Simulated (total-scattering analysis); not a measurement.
# Liquid CsBr: partial g(r) and coordination numbers

Liquid CsBr at 1280 K, in a periodic box of 432 atoms; classical molecular dynamics, Lennard-Jones and Coulomb ion parameters for SPC/E (Joung and Cheatham, J. Phys. Chem. B 112, 9020 (2008)), full charges. The density is 2.65 g/cm³. All curves are averages over 5.2 ps.

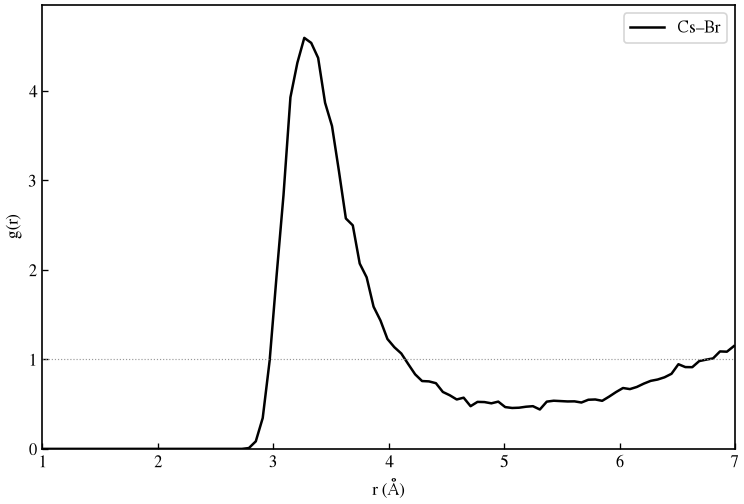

Cs–Cs and Br–Br are left out.

## Questions

1. How far apart are the nearest Cs–Br neighbours?
2. Up to what distance does the first shell of Br around Cs reach?
3. Each Cs has 4.82 Br neighbours in that shell. The sample holds 50.0 % Cs and 50.0 % Br atoms. How many Cs surround each Br?

## Answers

1. 3.27 Å, where the Cs–Br curve has its first maximum.
2. To the first minimum, 5.10 Å.
3. 4.82 × 50.0/50.0 = 4.82, since both counts are of the same pairs.

Unless a measurement is named, the values are calculated.

The run (LAMMPS, dynamics of 29500 steps in all, CsBr, 432 atoms) took 66 s on 1 thread of Intel Xeon Platinum 8259CL at 2.50GHz (Skylake/Cascade Lake), shared host.
